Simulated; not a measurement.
## CdS (P6_3mc): V_Cd, q = −2

How does the lattice of CdS (P6_3mc) respond to V_Cd at charge −2, and which states lie at the filling edge? The model is a cell of 72 host atoms with 1 Cd taken out.

Main program and level: unnamed code; plane-wave PAW DFT, r2SCAN; relaxation and single points of a defect supercell at fixed charge in a uniform background.

## (1) Starting point

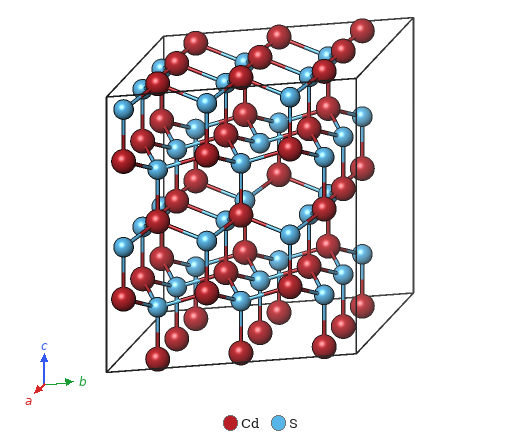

The cell as given, slightly off an axis (cadmium red, sulfur blue). Some periodic images of atoms are drawn too.

The cell holds 71 atoms: 35 Cd and 36 S. Cell: a = 12.492 Å, b = 12.492 Å, c = 13.535 Å, α = 90.0°, β = 90.0°, γ = 120.0°. It derives from CdS (space group P6_3mc). Nearest the centre at fractional (0.444, 0.556, 0.500): S11 at 2.54 Å, S42 at 2.54 Å, S35 at 2.54 Å, S39 at 2.55 Å, Cd40 at 4.15 Å, Cd9 at 4.15 Å, Cd13 at 4.15 Å, Cd44 at 4.15 Å. The cell carries charge −2.

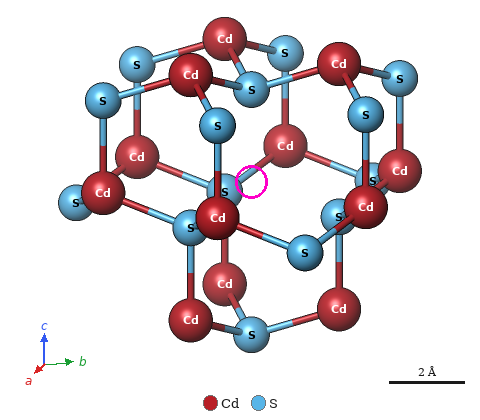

The atoms within 5 Å of the centre. A ring marks the centre wherever it is empty.

Coordinates:

```xyz
71
Lattice="12.4917 0.0000 0.0000 -6.2458 10.8181 0.0000 0.0000 0.0000 13.5350" Properties=species:S:1:pos:R:3 pbc="T T T"
Cd    2.0819    1.2020    3.3845
Cd    0.0000    2.4040    0.0007
S     2.0819    1.2020    5.9344
S     0.0000    2.4040    2.5506
Cd    2.0819    1.2020   10.1520
Cd    0.0000    2.4040    6.7682
S     2.0819    1.2020   12.7019
S     0.0000    2.4040    9.3181
Cd    0.0000    4.8080    3.3845
Cd   -2.0819    6.0101    0.0007
S     0.0000    4.8080    5.9344
S    -2.0819    6.0101    2.5506
Cd    0.0000    4.8080   10.1520
Cd   -2.0819    6.0101    6.7682
S     0.0000    4.8080   12.7019
S    -2.0819    6.0101    9.3181
Cd   -2.0819    8.4141    3.3845
Cd   -4.1639    9.6161    0.0007
S    -2.0819    8.4141    5.9344
S    -4.1639    9.6161    2.5506
Cd   -2.0819    8.4141   10.1520
Cd   -4.1639    9.6161    6.7682
S    -2.0819    8.4141   12.7019
S    -4.1639    9.6161    9.3181
Cd    6.2458    1.2020    3.3845
Cd    4.1639    2.4040    0.0007
S     6.2458    1.2020    5.9344
S     4.1639    2.4040    2.5506
Cd    6.2458    1.2020   10.1520
Cd    4.1639    2.4040    6.7682
S     6.2458    1.2020   12.7019
S     4.1639    2.4040    9.3181
Cd    4.1639    4.8080    3.3845
Cd    2.0819    6.0101    0.0007
S     4.1639    4.8080    5.9344
S     2.0819    6.0101    2.5506
Cd    4.1639    4.8080   10.1520
S     4.1639    4.8080   12.7019
S     2.0819    6.0101    9.3181
Cd    2.0819    8.4141    3.3845
Cd    0.0000    9.6161    0.0007
S     2.0819    8.4141    5.9344
S     0.0000    9.6161    2.5506
Cd    2.0819    8.4141   10.1520
Cd    0.0000    9.6161    6.7682
S     2.0819    8.4141   12.7019
S     0.0000    9.6161    9.3181
Cd   10.4097    1.2020    3.3845
Cd    8.3278    2.4040    0.0007
S    10.4097    1.2020    5.9344
S     8.3278    2.4040    2.5506
Cd   10.4097    1.2020   10.1520
Cd    8.3278    2.4040    6.7682
S    10.4097    1.2020   12.7019
S     8.3278    2.4040    9.3181
Cd    8.3278    4.8080    3.3845
Cd    6.2458    6.0101    0.0007
S     8.3278    4.8080    5.9344
S     6.2458    6.0101    2.5506
Cd    8.3278    4.8080   10.1520
Cd    6.2458    6.0101    6.7682
S     8.3278    4.8080   12.7019
S     6.2458    6.0101    9.3181
Cd    6.2458    8.4141    3.3845
Cd    4.1639    9.6161    0.0007
S     6.2458    8.4141    5.9344
S     4.1639    9.6161    2.5506
Cd    6.2458    8.4141   10.1520
Cd    4.1639    9.6161    6.7682
S     6.2458    8.4141   12.7019
S     4.1639    9.6161    9.3181
```

Screening for the image-charge correction: ε∞ = (6.29, 6.29, 6.38), ε0 = (9.82, 9.82, 10.49), computed on the host (DFPT, PBEsol, on the r2SCAN cell), and a cell off the functional's own equilibrium shifts the ionic part.

The cell's shortest repeat is 12.5 Å.

## (2) Geometry, r2SCAN

Random displacements of about 0.05 Å break the site symmetry at the start, so that the relaxation can reach a distorted minimum if there is one. Forces are taken at one point at (¼, ¼, ¼). The cell holds 2 electrons more than the neutral one, with a uniform background that keeps it neutral on the whole.

Contents of qm2.relax/input.yaml:

```yaml
crystal:
  lattice:
    - [4.16389211, -3.0e-08, 0.0]
    - [-2.08194603, 3.60603636, 0.0]
    - [0.0, 0.0, 6.76750658]
  atoms:
    - { symbol: Cd, position: [0.66666667, 0.33333333, 0.50010523] }
    - { symbol: Cd, position: [0.33333333, 0.66666667, 0.00010523] }
    - { symbol: S, position: [0.66666667, 0.33333333, 0.87689477] }
    - { symbol: S, position: [0.33333333, 0.66666667, 0.37689477] }
  supercell: [3, 3, 2]
  defects: [{ vacancy: 37 }]
total_charge: -2
basis:
  ecutwfc: 500
  xc_grid: 2
hamiltonian:
  xc: r2scan
  pseudopotentials: { kind: paw, paw: { folder: soft_1 } }
kpoints:
  mp_grid: { grid: [1, 1, 1], shift: [0.25, 0.25, 0.25] }
scf:
  occupations: { method: fixed }
  max_iter: 80
output:
  forces: true
  charged_corrections: { epsilon: [6.29, 6.29, 6.38], static_epsilon: [9.82, 9.82, 10.49] }
relax:
  f_tol: 0.02
  max_steps: 80
  random_displacement: { amplitude: 0.05, seed: 6028 }
checkpoint:
  write: "../qm2.relax.run"
  compress: false
  write_wavefunctions: true
  write_every: 100000
```

Command:

```
$ dft run input.yaml --threads 6 --pin off --max-ram 37683MiB --backend cuda --events-out ev --progress --plain --runs-dir out
```

Numbers of over 12 decimals in the logs are rounded to 6 here.

Log:

```text
[... repeated set-up lines and file paths are left out, and long positions are rounded to six places ...]
Engine: dft, x86_64-unknown-linux-gnu
Pseudopotentials: kind: paw
Pseudopotential: Cd, paw, valence charge 20, recommended cutoff 500 eV (meta_gga), soft_1/Cd.paw
Pseudopotential: S, paw, valence charge 6, recommended cutoff 500 eV (meta_gga), soft_1/S.paw
Functional definition: r2SCAN
  parameter k0 = 0.174
  parameter k1 = 0.065
  parameter a1 = 4.9479
  exchange = r2scan_x(k0 = k0, k1 = k1, a1 = a1)
  correlation = r2scan_c
device memory: the entry about to start is reckoned to put 8.4 GiB on a device that reports 39.6 GiB free
GPU FFT provider: cuFFT
GPU libraries: cuBLAS 13.8.2, cuFFT 12.4.0, cuSOLVER 12.3.4
Crystal: 71 atoms, lattice volume = 1829.072 Å³
Basis set: ecut = 500 eV, 46549 PW (Γ), exchange–correlation on 192×192×200 points (8 copies of the dense FFT grid, shifted against one another)
Bands: 551, of which v1, the nominal top of the filled ones, is band 459 counted from 1 (458 counted from 0)
Symmetry: 1 space group operations
k-points: 1
Non-local potential: Cd, projectors of the file, l = 0: 3, l = 1: 2, l = 2: 2, l = 3: 1
Non-local potential: S, projectors of the file, l = 0: 2, l = 1: 2, l = 2: 1
PAW form: soft (Blöchl's): semilocal exchange-correlation on the pseudo side does not see the compensation charge
PAW frozen core: Cd, regenerated for the run's functional (the file was generated under x = pbe(κ = 0.804, μ = 0.219515), c = pbe(β = 0.066725))
PAW frozen core: S, regenerated for the run's functional (the file was generated under x = pbe(κ = 0.804, μ = 0.219515), c = pbe(β = 0.066725))
PAW one-centre angular grid: Cd, 590 points (default); XC on 160 Gauss nodes
PAW one-centre angular grid: S, 302 points (default); XC on 160 Gauss nodes
Initial density: superposition of atomic densities (chi_scale 0.1, normalization cell, long waves kept (reshape's long-wave potential 0.18 eV rms))
Initial wavefunctions: pseudopotential atomic-orbital guess
GPU buffer pool allocated for 921600 grid points (all kernels)
GPU transforms: local potential and band sums: pruned to the plane-wave sphere, on 96×96×100
Functional: x = r2scan, c = r2scan; τ floored in thin density (d = 2e-4 eV/Å³)
iter 1 solved again at ethr=1.33e-3 eV; its pass at ethr=3.10e-3 eV (dr2=1.22e1 eV) is discarded
SCF iter   1: F=—  HF=-322037.647234 eV  |F-HF|=—  |Δ(HF+E_count)|=         —  Δρ=2.72e-2  dr2=1.22e1  dr2_τ=7.32e-1  ethr=1.33e-3  ⟨swp⟩=1.0  Hψ=2193  notcnv=0  defer=88
preconditioner: auto → Resta (q_TF=auto, 2.432 Å⁻¹)  ε∞=4.3  [insulator: Δε(μ)=2.671 eV  Ē_g=12.030 eV  n_scr=442 (ndim 8)  ℏωp=21.9 eV  f_vac=0.086  ε∞_Penn≈4.3]
SCF iter   2: F=—  HF=-322038.082306 eV  |F-HF|=—  |Δ(HF+E_count)|=   4.35e-1  Δρ=1.55e-2  dr2=3.71e0  dr2_τ=2.37e-1  ethr=1.33e-3  ⟨swp⟩=2.0  Hψ=753  notcnv=0  defer=89
SCF iter   3: F=—  HF=-322038.745480 eV  |F-HF|=—  |Δ(HF+E_count)|=   6.63e-1  Δρ=3.67e-3  dr2=2.30e-1  dr2_τ=9.85e-3  ethr=4.04e-4  ⟨swp⟩=2.0  Hψ=692  notcnv=0  defer=90
SCF iter   4: F=—  HF=-322038.770113 eV  |F-HF|=—  |Δ(HF+E_count)|=   2.46e-2  Δρ=9.02e-4  dr2=1.62e-2  dr2_τ=1.24e-3  ethr=2.50e-5  ⟨swp⟩=3.0  Hψ=861  notcnv=0  defer=90
SCF iter   5: F=—  HF=-322038.784346 eV  |F-HF|=—  |Δ(HF+E_count)|=   1.42e-2  Δρ=3.10e-4  dr2=2.49e-3  dr2_τ=1.16e-4  ethr=1.76e-6  ⟨swp⟩=2.0  Hψ=752  notcnv=0  defer=90
SCF iter   6: F=—  HF=-322038.792757 eV  |F-HF|=—  |Δ(HF+E_count)|=   8.41e-3  Δρ=7.60e-5  dr2=1.84e-4  dr2_τ=1.02e-5  ethr=2.72e-7  ⟨swp⟩=2.0  Hψ=838  notcnv=0  defer=90
SCF iter   7: F=—  HF=-322038.792818 eV  |F-HF|=—  |Δ(HF+E_count)|=   6.07e-5  Δρ=2.47e-5  dr2=1.96e-5  dr2_τ=1.72e-6  ethr=2.00e-8  ⟨swp⟩=2.0  Hψ=750  notcnv=0  defer=90
SCF iter   8: F=-322038.792823 eV  HF=-322038.792823 eV  |F-HF|=4.37e-7  |Δ(HF+E_count)|=   5.05e-6  Δρ=6.86e-6  dr2=1.49e-6  dr2_τ=6.40e-8  ethr=1.09e-9  ⟨swp⟩=4.0  Hψ=1648  notcnv=0
SCF 1 converged in 8 iterations: F = -322038.792823 eV  dr2 = 1.49e-6
  greatest PAW one-centre occupation: 1.002 electrons in one spin orbital (limit 2), on the Cd atom at site 13 (counted from 0), in its partial waves of l = 0
relax step   1: F+E_penalty+E_count = -322038.79282324 eV  Δ(F+E_penalty+E_count) = +0.000e0 eV  max|allowed force component| = 9.424e-1 eV/Å  Δτ_max = 0.0000 Å  (8 SCF iters, dr2 threshold 1.00e-5 eV, accepted)
[... the SCF cycles and remarks between the steps are left out from here to the last step ...]
relax step   2: F+E_penalty+E_count = -322039.80211179 eV  Δ(F+E_penalty+E_count) = -1.009e0 eV  max|allowed force component| = 3.840e-1 eV/Å  Δτ_max = 0.1937 Å  (7 SCF iters, dr2 threshold 5.55e-5 eV, accepted)
relax step   3: F+E_penalty+E_count = -322039.87373332 eV  Δ(F+E_penalty+E_count) = -7.162e-2 eV  max|allowed force component| = 7.271e-2 eV/Å  Δτ_max = 0.0786 Å  (6 SCF iters, dr2 threshold 9.21e-6 eV, accepted)
relax step   4: F+E_penalty+E_count = -322039.87968242 eV  Δ(F+E_penalty+E_count) = -5.949e-3 eV  max|allowed force component| = 4.530e-2 eV/Å  Δτ_max = 0.0410 Å  (8 SCF iters, accepted)
SCF iter   1: F=—  HF=-322039.771166 eV  |F-HF|=—  |Δ(HF+E_count)|=         —  Δρ=6.13e-4  dr2=4.01e-3  dr2_τ=1.52e-1  ethr=4.45e-6  ⟨swp⟩=5.0  Hψ=1368  notcnv=0  defer=90
SCF iter   2: F=—  HF=-322039.856856 eV  |F-HF|=—  |Δ(HF+E_count)|=   8.57e-2  Δρ=2.68e-4  dr2=7.02e-4  dr2_τ=1.13e-4  ethr=4.37e-7  ⟨swp⟩=3.0  Hψ=1179  notcnv=0  defer=90
SCF iter   3: F=—  HF=-322039.856811 eV  |F-HF|=—  |Δ(HF+E_count)|=   4.51e-5  Δρ=1.64e-4  dr2=2.97e-4  dr2_τ=2.67e-5  ethr=7.65e-8  ⟨swp⟩=2.0  Hψ=900  notcnv=0  defer=90
SCF iter   4: F=—  HF=-322039.858694 eV  |F-HF|=—  |Δ(HF+E_count)|=   1.88e-3  Δρ=2.07e-5  dr2=1.03e-5  dr2_τ=4.10e-7  ethr=3.24e-8  ⟨swp⟩=2.0  Hψ=912  notcnv=0  defer=88
SCF iter   5: F=—  HF=-322039.881901 eV  |F-HF|=—  |Δ(HF+E_count)|=   2.32e-2  Δρ=7.15e-6  dr2=1.09e-6  dr2_τ=3.60e-8  ethr=1.13e-9  ⟨swp⟩=2.0  Hψ=827  notcnv=0  defer=88
SCF iter   6: F=—  HF=-322039.881901 eV  |F-HF|=—  |Δ(HF+E_count)|=   2.99e-7  Δρ=3.19e-6  dr2=1.76e-7  dr2_τ=9.43e-9  ethr=1.19e-10  ⟨swp⟩=2.0  Hψ=902  notcnv=0  defer=88
SCF iter   7: F=-322039.881901 eV  HF=-322039.881901 eV  |F-HF|=2.79e-9  |Δ(HF+E_count)|=   1.33e-8  Δρ=7.53e-7  dr2=1.56e-8  dr2_τ=4.15e-10  ethr=1.09e-11  ⟨swp⟩=4.0  Hψ=1747  notcnv=0
SCF 5 converged in 7 iterations: F = -322039.881901 eV  dr2 = 1.56e-8
relax step   5: F+E_penalty+E_count = -322039.88190079 eV  Δ(F+E_penalty+E_count) = -2.218e-3 eV  max|allowed force component| = 5.434e-3 eV/Å  Δτ_max = 0.0159 Å  (7 SCF iters, accepted)
NSCF: frozen V_eff on 1 k-points
the band table was solved once a step of the walk had ended and its energy, with any forces and stress, was formed, with the checks that follow a solve (2777 applications of the Hamiltonian). They found nothing against the state; [...]
iter 1 solved again at ethr=1.70e-12 eV; its pass at ethr=3.10e-3 eV (dr2=1.56e-8 eV) is discarded
SCF iter   1: F=—  HF=-322039.881901 eV  |F-HF|=—  |Δ(HF+E_count)|=         —  Δρ=7.51e-7  dr2=1.56e-8  dr2_τ=4.14e-10  ethr=1.70e-12  ⟨swp⟩=2.0  Hψ=1989  notcnv=0
SCF iter   2: F=-322039.881901 eV  HF=-322039.881901 eV  |F-HF|=2.50e-9  |Δ(HF+E_count)|=   3.14e-9  Δρ=4.52e-7  dr2=6.67e-9  dr2_τ=9.58e-11  ethr=1.70e-12  ⟨swp⟩=3.0  Hψ=1072  notcnv=0
SCF 6 converged in 2 iterations: F = -322039.881901 eV  dr2 = 6.67e-9
NSCF: frozen V_eff on 1 k-points
the band table was solved once a step of the walk had ended and its energy, with any forces and stress, was formed, with the checks that follow a solve (1966 applications of the Hamiltonian). They found nothing against the state; [...]
SCF converged after 2 iterations
Free energy (F): -322039.881901 eV
Harris-Foulkes:  -322039.881901 eV  (|F-HF|=2.50e-9)
Internal energy: -322039.881901 eV  (E = F + TS)
E sigma→0 (E₀):  -322039.881901 eV
Fermi energy:    6.210559 eV
--- Per-component energies (eV) ---
  E_band       = -19132.723511
  E_kinetic    = 19215.834665
  E_local      = -145141.738378  (includes V_loc(G=0)·N_el)
  E_nonlocal   = 5492.660953
  E_hartree    = 66036.876162
  E_xc         = -8229.934391
  E_vxc        = -10797.744091  (∫ρ·V_xc dr)
  E_paw        = -166482.380875  (= ΣΔE_a)
  E_vpaw       = -20648.951000  (= ΣTr[D̂ρ^β])
  E_aug_tail   = 0.000414  (compensation charges beyond the density's cutoff)
  E_vtau       = 673.463382  (kinetic-family band-sum trace: ∫τ·v_τ [+ j·A + Jᵃ·Aᵃ] dr)
  E_ewald      = -92907.482084
  E_core_change = -23.718368  (= ΣΔE_core)
  E_smearing   = -0.000000  (= −TS)
  E_closure    = 0.000000  (closes the sum)
  E_deformation_potential = -24.518269  (in the stress; not in F)
  Σ components = -322039.881901   (vs F -322039.881901, Δ=0.00e0)
--- Forces (eV/Å), atoms counted from 1 ---
  atom   1  Cd    -0.00166655    -0.00164062     0.00040706
  atom   2  Cd    -0.00086176     0.00053808    -0.00113493
  [... 6 atoms left out ...]
  atom   9  Cd    -0.00099819    -0.00093963     0.00042442
  [... 1 atom left out ...]
  atom  11  S     -0.00023338    -0.00247468    -0.00156658
  [... 1 atom left out ...]
  atom  13  Cd     0.00194927    -0.00010590    -0.00009837
  [... 19 atoms left out ...]
  atom  33  Cd     0.00348938    -0.00297789    -0.00323539
  [... 1 atom left out ...]
  atom  35  S     -0.00107987    -0.00092444     0.00212169
  [... 1 atom left out ...]
  atom  37  Cd    -0.00135016     0.00033905     0.00227535
  [... 1 atom left out ...]
  atom  39  S     -0.00023511    -0.00155545     0.00111510
  atom  40  Cd    -0.00007995     0.00085490    -0.00101421
  [... 1 atom left out ...]
  atom  42  S      0.00075416     0.00471532     0.00022403
  [... 1 atom left out ...]
  atom  44  Cd     0.00048841     0.00070257     0.00105335
  [... 27 atoms left out ...]
  max |Σ_I F_I| component: 9.00e-3 eV/Å
--- Charged-cell corrections in eV (Makov–Payne, q = -2.000 e, ε = [9.820, 9.820, 10.490]) ---
  F (periodic)     = -322039.881901  (uncorrected; the corrections below are reported, never added to it)
  E_corr1          = +0.667777  (monopole, q²α_M/2ε̄L, of the cell on which ε is isotropic)
  F Makov-Payne    = -322039.214124  (F + E_corr1; no measured alignment; for a localised charge, not one spread in a band: unchecked)
  no potential alignment in this run, which stands beside a crystal: run the host's input off dft write-host-input, and read the two finished runs by dft place-levels (neither reads a slab, a wire or a sheet, whose cell leaves a vacuum)
--- Band table (eV) ---
  k-point 0: bands = ["-98.1481", "-98.1465", "-98.1060", "-98.1058", [... 543 left out ...] "13.5134", "13.5500", "13.5612", "13.5887"]
--- Relaxed structure (5 steps of the walk, 5 accepted, 0 SCFs on fresh bases) ---
  F+E_penalty+E_count = -322039.88190079 eV   max|allowed force component| = 5.434e-3 eV/Å
  atoms:
    - { symbol: Cd, position: [0.223792, 0.112463, 0.252038] }
    - { symbol: Cd, position: [0.112015, 0.224673, 0.000625] }
    [... 6 atoms left out ...]
    - { symbol: Cd, position: [0.226308, 0.446332, 0.259526] }
    [... 1 atom left out ...]
    - { symbol: S, position: [0.237180, 0.453380, 0.442518] }
    [... 1 atom left out ...]
    - { symbol: Cd, position: [0.232983, 0.449689, 0.745805] }
    [... 19 atoms left out ...]
    - { symbol: Cd, position: [0.555500, 0.445770, 0.259065] }
    [... 1 atom left out ...]
    - { symbol: S, position: [0.550067, 0.451266, 0.441983] }
    [... 1 atom left out ...]
    - { symbol: Cd, position: [0.551677, 0.449465, 0.745666] }
    [... 1 atom left out ...]
    - { symbol: S, position: [0.445287, 0.555817, 0.678743] }
    - { symbol: Cd, position: [0.554812, 0.774874, 0.259545] }
    [... 1 atom left out ...]
    - { symbol: S, position: [0.547614, 0.764009, 0.442518] }
    [... 1 atom left out ...]
    - { symbol: Cd, position: [0.551414, 0.768166, 0.745664] }
    [... 27 atoms left out ...]
```

The job ended after 21 s (1 × NVIDIA H100 80GB HBM3 with 6 threads of AMD EPYC 7R13 (Zen 3), shared host; peak memory 3 GiB; 28 s of CPU time).

Relaxation path:

```csv
step,energy less that of the first step (eV),largest force component (eV/Å)
1,0.0000,0.9424
2,-1.0093,0.3840
3,-1.0809,0.0727
4,-1.0869,0.0453
5,-1.0891,0.0054
```

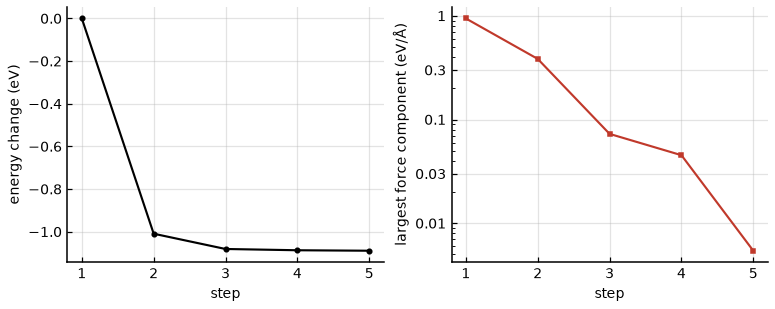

Energy and largest force along the relaxation.

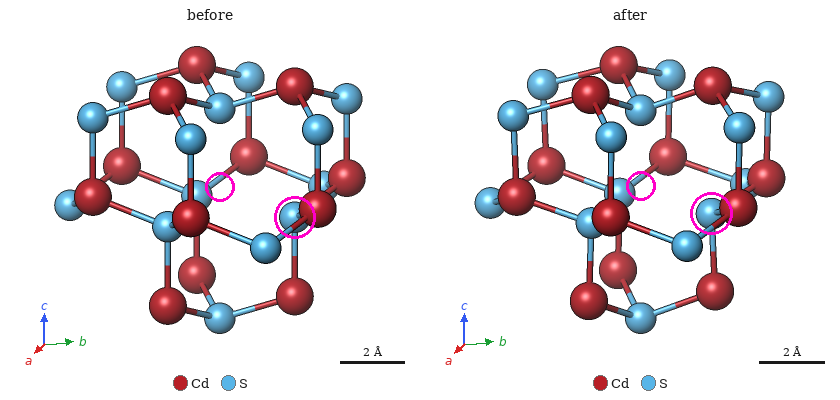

Before and after: the atoms that start within 5 Å of the centre. S42, which moves most, is ringed if it is among them. A ring with no atom in it marks the empty centre.

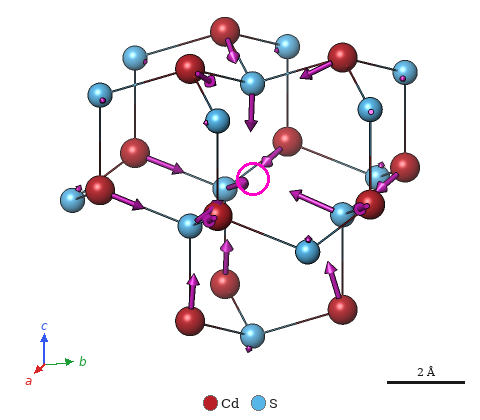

Displacements in the relaxation from the typed sites near the centre, exaggerated, the mean shift taken out; the longest in the cell stands for 0.17 Å. A ring marks the centre wherever it is empty.

The atoms that moved most (Å, from the sites as typed, ahead of the random displacement, the mean shift of all atoms taken out):

```csv
atom,dx,dy,dz,length
S42,-0.016,-0.156,0.055,0.166
S11,0.128,0.090,0.055,0.166
S35,-0.114,0.067,0.048,0.141
Cd69,-0.117,-0.061,-0.046,0.139
Cd6,-0.007,0.130,-0.047,0.138
Cd40,0.006,-0.038,0.129,0.134
Cd9,0.036,0.014,0.128,0.134
S39,0.006,-0.004,-0.131,0.131
```

The largest force component ends at 0.0054 eV/Å, within the tolerance of 0.02 eV/Å. The energy fell by 1.09 eV, counted from the randomly displaced start.

Neighbours of the ideal centre at the end:

```csv
atom,distance (Å)
S11,2.374
S42,2.386
S35,2.403
S39,2.419
Cd9,4.021
Cd40,4.028
Cd13,4.037
Cd44,4.042
Cd33,4.043
Cd37,4.047
Cd6,4.049
Cd30,4.058
Cd69,4.061
Cd14,4.065
Cd61,4.068
Cd45,4.077
```

[end of part 1 of 2]

[Logs are printed without paths, hosts, clocks, repeated set-up lines and the standing remarks that a program may print on its own settings, such as how far it seeks lower states.]

[Hosts, paths, dates, database ids (printed as entryN), source tags and the programs' standing remarks are cut or masked in the printed files.]

[A defect's name tells the site on which it was built; relaxed atoms can leave that site.]

[For some hosts the program warned that the k-mesh of the response run may be too coarse for force constants and the static dielectric constant; such warnings are not shown here.]
